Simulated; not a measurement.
# BaBr2 (Pnma): Br_i (4-fold void), q = −1, part 2 of 2

How does the lattice of BaBr2 (Pnma) respond to Br_i (4-fold void) at charge −1, and which states lie at the filling edge? The model is a cell of 24 host atoms with 1 Br put in.

Plane-wave PAW DFT, PBEsol; relaxation and single points of a defect supercell at fixed charge in a uniform background.

So far: The structure; Geometry, PBEsol.

## Step 3: Single point

Level of this step: plane-wave PAW DFT, PBEsol; single point of a charged defect supercell on the structure relaxed with PBEsol; PAW set soft_1.

Defect states can disperse in a cell of this size, so the energy is taken again at a 2×2×2 shifted mesh, on the relaxed structure. This run also reports how far each state near the gap is spread.

The sampling is now a 2×2×2 shifted mesh.

Contents of qm1.point/input.yaml:

```yaml
crystal:
  checkpoint: "../qm1.relax.run"
  host: checkpoint
total_charge: -1
basis:
  ecutwfc: 420
  xc_grid: 2
hamiltonian:
  xc: pbesol
  pseudopotentials: { kind: paw, paw: { folder: soft_1 }, xc_functional: pbe }
kpoints:
  mp_grid: { grid: [2, 2, 2], shift: [0.5, 0.5, 0.5] }
scf:
  occupations: { method: fermi_dirac, width: 0.01 }
  max_iter: 80
output:
  forces: true
  eigenvalues: true
  charged_corrections:
    epsilon: [3.83, 3.85, 3.88]
    static_epsilon: [11.3, 10.17, 11.19]
    defect_position: [0.404095, 0.345905, 0.128461]
  eigenstates: { localisation: true }
  populations: true
  band_densities: [{ bands: [v1, v1] }, { bands: [c1, c1] }]
  write_density: true
  write_potential: true
  volumetric_format: npy
checkpoint:
  read: "../qm1.relax.run"
  write: "../qm1.point.run"
  compress: false
  write_wavefunctions: false
  write_every: 100000
```

Launch:

```bash
$ dft run input.yaml --threads 8 --pin off --max-ram 15073MiB --backend cpu --events-out ev --progress --plain --runs-dir out
```

Numbers of over 12 decimals in the logs are rounded to 6 here.

The program printed:

```text
[...]
crystal.checkpoint: the structure is that of <dir>, a `relax` run, at its step 8: its result, under pbesol at a charge of -1 e; 25 atoms read, 0 with a starting moment; crystal.structure_sha256 for this input is
[...]
Crystal: 25 atoms, lattice volume = 785.966 Å³
Basis set: ecut = 420 eV, 15363 PW (Γ), exchange–correlation on 128×128×144 points (8 copies of the dense FFT grid, shifted against one another)
Bands: 125, of which v1, the nominal top of the filled ones, is band 100 counted from 1 (99 counted from 0)
Symmetry: 1 space group operations
[...]
k-points: 4 of 8 (time reversal used)
[...]
iter 1 solved again at ethr=1.37e-6 eV; its pass at ethr=3.10e-3 eV (dr2=2.74e-3 eV) is discarded
[...]
SCF iter   5: F=-93468.853688 eV  HF=-93468.853688 eV  |F-HF|=2.50e-9  |Δ(HF+E_count)|=   8.45e-8  Δρ=7.45e-7  dr2=7.34e-9  ethr=5.00e-11  ⟨swp⟩=11.8  Hψ=3528  notcnv=0
SCF 1 converged in 5 iterations: F = -93468.853688 eV  dr2 = 7.34e-9
[...]
SCF converged after 5 iterations
Free energy (F): -93468.853688 eV
[...]
Internal energy: -93468.853688 eV  (E = F + TS)
E sigma→0 (E₀):  -93468.853688 eV
Fermi energy:    7.321397 eV
[...]
--- Forces (eV/Å), atoms counted from 1 ---
  atom   1  Ba    -0.00779258     0.01254986    -0.01841608
  atom   2  Ba    -0.00783847     0.00537564    -0.02980439
  atom   3  Ba    -0.00541657    -0.00532734    -0.00130667
  [... 4 atoms left out ...]
  atom   8  Ba     0.01211837    -0.00012187    -0.00077052
  atom   9  Br     0.00879427     0.01411367     0.05966351
  atom  10  Br     0.01676651    -0.02698962     0.06606773
  atom  11  Br     0.00649030     0.00866258     0.00741798
  [... 6 atoms left out ...]
  atom  18  Br    -0.01110584    -0.00021731     0.00306052
  [... 2 atoms left out ...]
  atom  21  Br    -0.00647691     0.00270827     0.00171468
  [... 3 atoms left out ...]
  atom  25  Br    -0.01673436    -0.00040462    -0.07215778
  max |Σ_I F_I| component: 2.45e-5 eV/Å
[...]
F Makov-Payne    = n/a  (the rows are of the electrons' constant alone; dft place-levels tells what screens the charge)
[...]
--- Band table (eV) ---
[...]
[... further k-points left out ...]
--- Löwdin populations: 25 sites ---
  site symbol       q [e]
     0     Ba      8.3827
     1     Ba      8.3827
     2     Ba      8.3858
  [... 4 atoms left out ...]
     7     Ba      8.3890
     8     Br      7.6794
     9     Br      7.6794
    10     Br      7.6880
  [... 6 atoms left out ...]
    17     Br      7.6733
  [... 2 atoms left out ...]
    20     Br      7.6736
  [... 3 atoms left out ...]
    24     Br      7.6555
  spilling = 0.011643 (of n_electrons = 200.000000)
--- Band densities, each state counted as filled ---
  window                                       electrons  max residual (eV)  cut levels
  bands: [v1, v1]                               2.000000             2.4e-9           0
  bands: [c1, c1]                               2.000000             3.3e-4           0
```

The job ended after 9.8 s (8 threads of Arm Neoverse V2, shared host; peak memory 2 GiB).

In the SCF lines HF is the Harris–Foulkes energy and dr2 the Hartree energy of the density residual, in eV; the loop may stop once dr2 is under the threshold and the program's other checks hold. Hψ counts applications of the Hamiltonian.

Under PBEsol at a 2×2×2 shifted mesh the largest force component on this structure is 0.07 eV/Å.

States next to the filling edge at the first k-point, on the run's own zero (eigenstates.tsv). The participation number counts the atoms that a state is spread over, of 25; bands count from 0.

| spin | band | energy (eV) | occupation | participation | largest share on | share |
| --- | --- | --- | --- | --- | --- | --- |
| both | 94 | 4.603 | 2.00 | 15.8 | Br9 | 0.11 |
| both | 95 | 4.753 | 2.00 | 9.8 | Br10 | 0.17 |
| both | 96 | 4.797 | 2.00 | 11.2 | Br18 | 0.16 |
| both | 97 | 4.861 | 2.00 | 12.0 | Br11 | 0.14 |
| both | 98 | 5.122 | 2.00 | 5.0 | Br25 | 0.34 |
| both | 99 | 5.464 | 2.00 | 3.8 | Br11 | 0.43 |
| both | 100 | 9.306 | 0.00 | 13.0 | Ba2 | 0.17 |
| both | 101 | 9.562 | 0.00 | 16.3 | Ba1 | 0.12 |
| both | 102 | 9.627 | 0.00 | 16.3 | Ba1 | 0.12 |
| both | 103 | 9.721 | 0.00 | 17.4 | Ba1 | 0.11 |
| both | 104 | 9.797 | 0.00 | 18.0 | Ba7 | 0.10 |

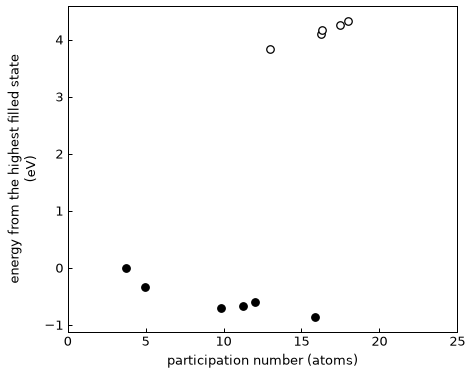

States next to the filling edge at the first k-point: energy against spread. Filled marks are occupied, open marks empty.

Under PBEsol at the first k-point of a 2×2×2 shifted mesh, the highest filled state is spread over 4 of 25 atoms, and the lowest empty one, 3.84 eV above it, is spread over 13 of 25 atoms.

Löwdin populations of the atoms near the centre, and their excess over far atoms of the same element, which can also hold differences between inequivalent host sites (the log counts sites from 0):

| atom | distance from the centre (Å) | electrons | excess |
| --- | --- | --- | --- |
| Br25 | 0.62 | 7.655 | -0.027 |
| Ba8 | 2.77 | 8.389 | -0.005 |
| Br9 | 2.95 | 7.679 | -0.004 |
| Br10 | 2.95 | 7.679 | -0.003 |
| Br18 | 3.02 | 7.673 | -0.010 |
| Ba3 | 3.03 | 8.386 | -0.008 |
| Br21 | 3.29 | 7.674 | -0.009 |
| Ba2 | 3.53 | 8.383 | -0.011 |

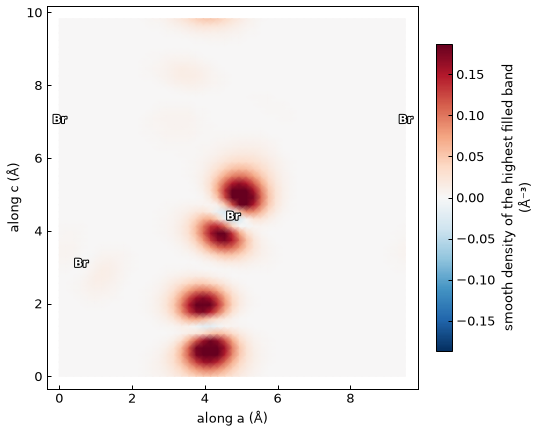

Smooth density of the highest filled band in the ac plane at fractional y = 0.346, through the centre, with atoms of Br within 0.45 Å of it.

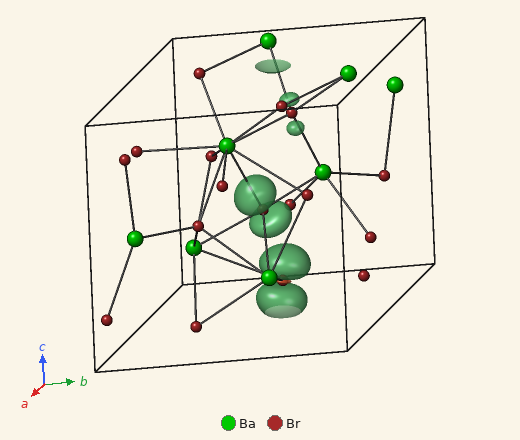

Surfaces of smooth density of the highest filled band = ±0.045 Å⁻³, which hold about 50 % of the integral of its size. The two colours are the two signs. Bonds to atoms that aren't drawn are left out.

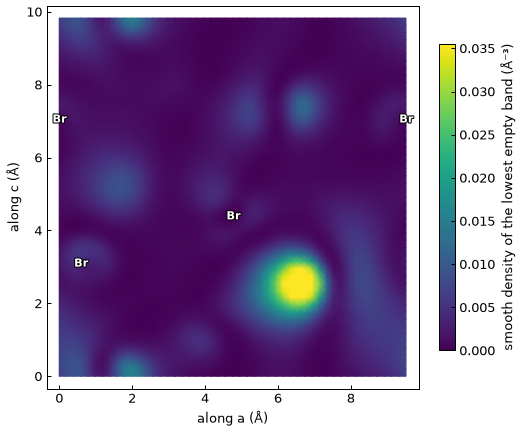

Smooth density of the lowest empty band in the ac plane at fractional y = 0.346, through the centre, with atoms of Br within 0.45 Å of it.

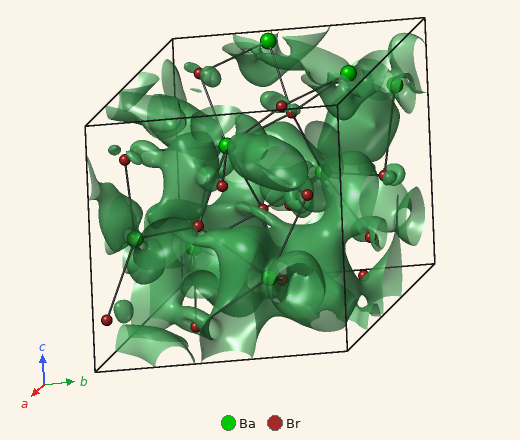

Surface of smooth density of the lowest empty band = 0.0027 Å⁻³, which holds about 70 % of the integral of its size. Bonds to atoms that aren't drawn are left out.

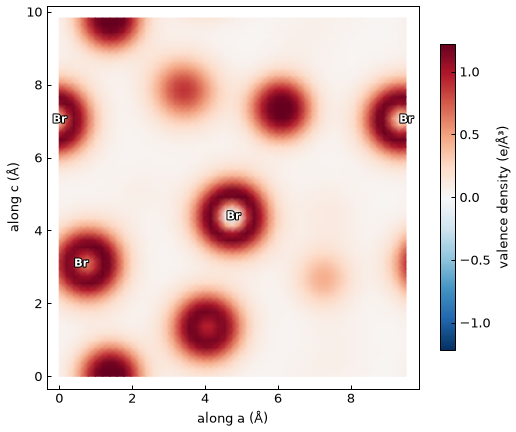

Valence density in the ac plane at fractional y = 0.346, through the centre, with atoms of Br within 0.45 Å of it. It is the smooth field of the valence electrons, not physical close to the nuclei.

## Step 4: A series in cutoff

Contents of qm1.s0/input.yaml:

```yaml
crystal:
  checkpoint: "../qm1.relax.run"
  host: checkpoint
total_charge: -1
basis:
  ecutwfc: 200
  xc_grid: 2
hamiltonian:
  xc: pbesol
  pseudopotentials: { kind: paw, paw: { folder: soft_1 }, xc_functional: pbe }
kpoints:
  mp_grid: { grid: [2, 2, 2], shift: [0.5, 0.5, 0.5] }
scf:
  occupations: { method: fermi_dirac, width: 0.01 }
  max_iter: 80
output:
  forces: true
  eigenvalues: true
  charged_corrections:
    epsilon: [3.83, 3.85, 3.88]
    static_epsilon: [11.3, 10.17, 11.19]
    defect_position: [0.404095, 0.345905, 0.128461]
checkpoint:
  write: "../qm1.s0.run"
  compress: false
  write_wavefunctions: false
  write_every: 100000
```

Single points on the same structure, on Arm Neoverse V2, shared host:

| setting | threads | energy less the last (eV) | largest force (eV/Å) | SCF cycles | time | peak memory (GiB) |
| --- | --- | --- | --- | --- | --- | --- |
| 200 | 8 | 21.5690 | 0.062 | 8 | 3.5 s | 0.88 |
| 250 | 8 | 4.5914 | 0.075 | 8 | 5.4 s | 1.1 |
| 350 | 8 | 0.0891 | 0.073 | 8 | 7.5 s | 1.6 |
| 380 | 8 | 0.0392 | 0.072 | 8 | 8.4 s | 1.7 |
| 520 | 8 | 0.0027 | 0.072 | 8 | 13 s | 2.5 |
| 700 | 8 | 0.0000 | 0.072 | 8 | 21 s | 3.8 |

## Step 5: Outcome

```
charge                                                                 : −1
total moment                                                           : none, the run has no spin polarisation
energy gained in the first finished relaxation of this state as set up : 5.76 eV, from the start as set up
largest displacement from the places given at the start                : 0.76 Å
neighbours of Br25                                                     : Ba 3.00, Br 3.10, Br 3.14, Br 3.16, Br 3.17, Ba 3.22, Ba 3.24 Å
highest filled state at the first k-point                              : spread over 4 of 25 atoms
lowest empty state at the first k-point                                : 3.84 eV above it, spread over 13 of 25 atoms
```

What this shows: At charge −1 the cell relaxes by 5.76 eV from its start (a figure that depends in part on that start) in its first finished relaxation; after the last one (PBEsol) atoms stand up to 0.76 Å from the places given at the start; at the first k-point the highest filled state is spread over 4 of 25 atoms and the lowest empty one lies 3.84 eV above it. The energy fell by 5.762 eV from the randomly displaced start; against the sites as typed, Br11 ends farthest off, by 0.76 Å, once the mean shift is taken out. Br25 ends 0.62 Å from where it was put, so the defect's name tells the start alone. Atoms in the farther half of the cell moved by 0.11 Å (median): the host may distort by itself, the coarse k-points may move its atoms, or the cell is too small for the defect's strain, so these moves and energies may not be those of an isolated defect. Limits: PBEsol makes the gap too small and tends to spread out bound carriers; spin–orbit coupling, which can matter with heavy atoms, is left out.

[Logs are printed without paths, hosts, clocks, repeated set-up lines and the standing remarks that a program may print on its own settings, such as how far it seeks lower states.]

[Hosts, paths, dates, database ids (printed as entryN), source tags and the programs' standing remarks are cut or masked in the printed files.]

[A defect's name tells the site on which it was built; relaxed atoms can leave that site.]

[For some hosts the program warned that the k-mesh of the response run may be too coarse for force constants and the static dielectric constant; such warnings are not shown here.]
